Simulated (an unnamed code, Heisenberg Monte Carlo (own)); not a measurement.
# MnSe: the spin model worked by hand

Task: from a short table of exchange couplings for MnSe, derive the molecular field and what follows from it.

Calculated with the unnamed code; PBEsol with U = 4 eV on Mn d; plane-wave spin-polarised DFT, collinear, default PAW files, exchange couplings from one run's states.

**Measured values to reproduce.**

“Structural and Magnetic Phase Transitions in MnTe-MnSe solid solutions” (2014, arxiv:1410.6562) quotes from earlier work for MnSe, NaCl-type cubic (powder): ordering temperature (Neel temperature of cubic phase) about 130 K [literature value; sample partly (30%) converted to NiAs phase below about 270 K, stacking …].

The database entry behind the starting cell differs from later determinations by our own check (about 0.4 % short), so it need not match the best structure at ambient conditions.

In doubt: couplings from runs with rigid moments are approximate, which bears on exchange couplings and what follows from them.

## 1. The starting structure

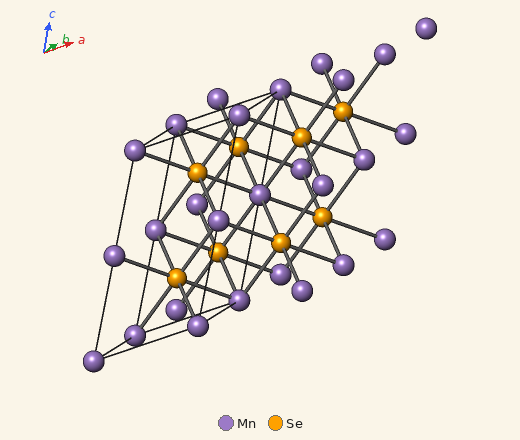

Start, viewed slightly off an axis; manganese light purple, selenium orange. 2×2×1 cells are drawn. Bonds to atoms that aren't drawn are left out. Some periodic images of atoms are drawn too.

## 2. The couplings

Input file input.yaml:

```yaml
crystal:
  lattice:
    - [0.0, 2.72, 2.72]
    - [2.72, 0.0, 2.72]
    - [5.44, 5.44, 0.0]
  atoms:
    - { symbol: Mn, position: [0.0, 0.0, 0.0], spin: 4.5 }
    - { symbol: Mn, position: [0.0, 0.0, 0.5], spin: -4.5 }
    - { symbol: Se, position: [0.5, 0.5, 0.25] }
    - { symbol: Se, position: [0.5, 0.5, 0.75] }
magnetization:
  spin_polarized: true
kpoints:
  mp_grid: { grid: [8, 8, 4] }
  band_path:
    path:
      - [0.0, 0.0, 0.0]
      - [0.0, 0.0, -0.5]
      - [0.3125, 0.625, 0.125]
      - [0.3125, 0.6875, 0.5]
      - [0.5, 0.5, 0.5]
      - [0.0, 0.0, 0.0]
      - [0.34375, 0.6875, 0.6875]
    npoints: 11
hamiltonian:
  xc: pbesol
  hubbard:
    sites: [{ species: Mn, l: d, u_eff: 4.0, starting_ns: occupation_matrices }]
    projectors: ortho-atomic
scf:
  occupations: { method: fermi_dirac, width: 0.1 }
  lower_state_search: "off"
output:
  write_bands: true
  eigenstates:
    nscf_kmesh: { grid: [10, 10, 5] }
    top_band: c46
    exchange_couplings: { magnetic: [{ species: Mn }] }
checkpoint:
  read: ground.run
```

The run is started by

```console
> dft run input.yaml --threads 4 --pin off --max-ram 8192MiB --backend cpu --events-out ev --progress --plain --runs-dir out
```

Numbers of over 12 decimals in the logs are rounded to 6 here.

Log:

```text
hamiltonian.hubbard.sites[].starting_ns: atoms 0, 1 take their starting occupation matrices from occupation_matrices, whose run converged
Engine: dft, aarch64-unknown-linux-gnu
Pseudopotentials: kind: paw
Pseudopotential: Mn, paw, valence charge 15, recommended cutoff 420 eV (normal), Mn.paw
Pseudopotential: Se, paw, valence charge 16, recommended cutoff 420 eV (normal), Se.paw
[...]
k-point 1 ↑: bands = [... 27 lower, 9.1975, 9.1975, 10.2261, 10.2261, 13.0857, 13.2561, 13.2561, 13.6379, ... 8 higher]
  k-point 2 ↑: bands = [... 27 lower, 9.0177, 9.0177, 10.4545, 10.4545, 12.9703, 13.1901, 13.1901, 13.8513, ... 8 higher]
  k-point 34 ↓: bands = [... 27 lower, 6.9946, 7.4255, 8.6590, 9.0719, 12.7190, 13.4923, 13.5719, 13.7783, ... 8 higher]
Occupation matrices written to <dir>
[key lines of the parts left out:]
SCF converged after 2 iterations
Magnetization: 0.0000 μB (31.0000 up, 31.0000 down)
Free energy (F): -18585.269561 eV
Fermi energy:    11.146031 eV
```

The job ended after 7.5 min (4 threads of Arm Neoverse V1, shared host; peak memory 2 GiB).

This run about the antiferromagnetic state, at constrained moments, gave the couplings below. The convention is E = −Σ J_ij e_i·e_j over ordered pairs of unit vectors, so every pair counts twice and J > 0 favours parallel moments. The Mn atoms that carry the moments see the same couplings, so one of them stands for all; s is +1 for neighbours whose moment is parallel in this state and −1 for opposed ones.

| distance (Å) | neighbours z | s | J (meV) |
| --- | --- | --- | --- |
| 3.85 | 6 | +1 | 0.0431 |
| 3.85 | 6 | -1 | 0.0805 |
| 5.44 | 6 | -1 | -1.85 |
| 6.66 | 12 | +1 | -0.136 |
| 6.66 | 12 | -1 | -0.155 |
| 7.69 | 6 | +1 | -0.304 |
| 7.69 | 6 | +1 | -0.327 |
| 8.60 | 12 | +1 | -0.101 |
| 8.60 | 12 | -1 | -0.0964 |
| 9.42 | 6 | -1 | -0.0321 |
| 9.42 | 2 | -1 | -0.0381 |

Shells beyond 9.42 Å are left out: from this cut on the running sum stays, over the next shells, within 2.5 % of the sum out to 10.9 Å, so closeness to the program's value is partly built in; the exercise shows the formula.

## 3. The molecular field

In mean field each spin sees h = 2 J₀ m along its own direction, with J₀ = Σ z s J (the 2 comes from counting each pair twice). For classical unit spins m = coth x − 1/x with x = h/k_BT, which is x/3 for small x, so order sets in at k_BT = 2 J₀/3.

| distance (Å) | z × s × J | term (meV) | running J₀ (meV) | 2 J₀/3k_B (K) |
| --- | --- | --- | --- | --- |
| 3.85 | 6 × (+1) × (0.0431) | 0.259 | 0.259 | 2.00 |
| 3.85 | 6 × (-1) × (0.0805) | -0.483 | -0.224 | -1.74 |
| 5.44 | 6 × (-1) × (-1.85) | 11.1 | 10.9 | 84.1 |
| 6.66 | 12 × (+1) × (-0.136) | -1.63 | 9.24 | 71.5 |
| 6.66 | 12 × (-1) × (-0.155) | 1.86 | 11.1 | 85.9 |
| 7.69 | 6 × (+1) × (-0.304) | -1.82 | 9.28 | 71.8 |
| 7.69 | 6 × (+1) × (-0.327) | -1.96 | 7.32 | 56.6 |
| 8.60 | 12 × (+1) × (-0.101) | -1.21 | 6.11 | 47.2 |
| 8.60 | 12 × (-1) × (-0.0964) | 1.16 | 7.26 | 56.2 |
| 9.42 | 6 × (-1) × (-0.0321) | 0.193 | 7.46 | 57.7 |
| 9.42 | 2 × (-1) × (-0.0381) | 0.0762 | 7.53 | 58.3 |

With k_B = 0.08617 meV/K: T = 2 × 7.531 / (3 × 0.08617) = 58.3 K. The program, summing all shells, gives 59.7 K.

## 4. Energies of other orders

The energy of a collinear order is −Σ z s J a spin, with the signs s of that order. Summed by program over every pair out to 10.9 Å, against the free energies of self-consistent runs at a smearing of 0.1 eV (meV a magnetic atom, above «antiferro q=(0,0,1/2) +−»; q in fractions of the reciprocal vectors of the smallest cell):

| typed order | from the couplings | self-consistent | largest moment (μB) |
| --- | --- | --- | --- |
| antiferro q=(0,1/2,1/2) +− | 21.0 | 28.4 | 4.53 |
| ferro + | 27.8 | 37.7 | 4.56 |

## 5. Summary of results

```
J₀ from the table                     : 7.53 meV
mean-field temperature by hand        : 58.3 K
mean-field temperature of the program : 59.7 K
```

In words: The table gives J₀ = 7.53 meV and a mean-field temperature of 58.3 K, 2.4 % from the program's value. Summed by distance, the neighbours at 5.44 Å support the order most, with 11.1 meV. The negative terms, 5 of 11, work against the order and lower J₀ by 7.11 meV together. The couplings miss the energies of the other orders by up to 26 %; leaving out the last 1 Å of pairs moves the sums by up to 0.0509 meV. Fluctuations lower the estimate: 29.5 K by Tyablikov, 32.9 K by Monte Carlo (own code), smoothed heat-capacity peak and 34.8 K by its susceptibility peak, against 59.7 K in mean field. Possible causes of the miss against experiment: the U used is a customary value (see the range over U); the sums over empty bands are not converged; classical spins order lower than quantum ones.

To bear in mind: The temperatures are classical; the common factor (S+1)/S = 1.4 would raise each of them, so which level comes nearest to experiment can rest on a cancellation. On simple test lattices, Monte Carlo cells of this size put the heat-capacity peak about 5 % under the transition. Couplings at another state differ pair by pair by 24 % of their summed size (both at rigid moments); this tests the other formula, not the couplings tabled. In sibling runs with other settings (the kind of rotation, the Hubbard U and the functional; 2 of 6 at rigid moments) the mean-field temperature, where this order stays the lowest by its couplings, runs from 128 to 223 K; it is not, or not firmly, in 4 (rigid moments, LDA with U = 4 eV on Mn d, U = 2.4 eV on Mn d and U = 5.6 eV on Mn d). This exercise is set only for crystals whose listed pairs give the program's mean-field value within 4 %, so that agreement is no test of the method. Temperatures are for classical spins of fixed length. The cell is a database entry; whether it is the phase that this substance takes at low temperature was not checked, so the results belong to this structure alone. The program's own search for lower states was off in the run that this rests on.

Computed beside measured:

```
                quantity  measured  mean field, by hand     Tyablikov  Monte Carlo (own code), smoothed heat-capacity peak  its susceptibility peak
ordering temperature (K)       130         58 (-55.2 %)  29 (-77.3 %)                                         33 (-74.7 %)             35 (-73.3 %)
```

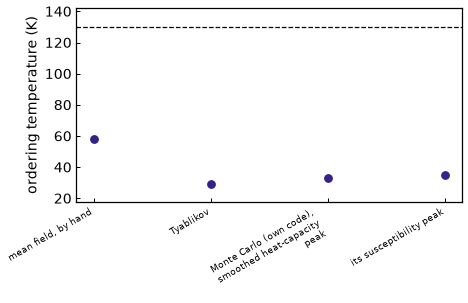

The ordering temperature by level; the dashed line is the measured value.

Measured values from arxiv:1410.6562 (2014).

Verdict: For the ordering temperature, of the levels listed nearest comes mean field, by hand (-55.2 %) and farthest Tyablikov (-77.3 %). No cell relaxation is part of this session. Limits of convergence are named above.

[Logs and program files are shortened in this print: banners, set-up blocks, solver, clock and traceback lines can be left out without a mark of their own.]

[Logs are printed without paths, hosts, clocks, repeated set-up lines and the standing remarks that a program may print on its own settings, such as how far it seeks lower states.]

[Hosts, paths, dates, database ids (printed as entryN), source tags and the programs' standing remarks are cut or masked in the printed files.]

[Where a cell is said to come from a database of computed structures, the database is the Materials Project.]
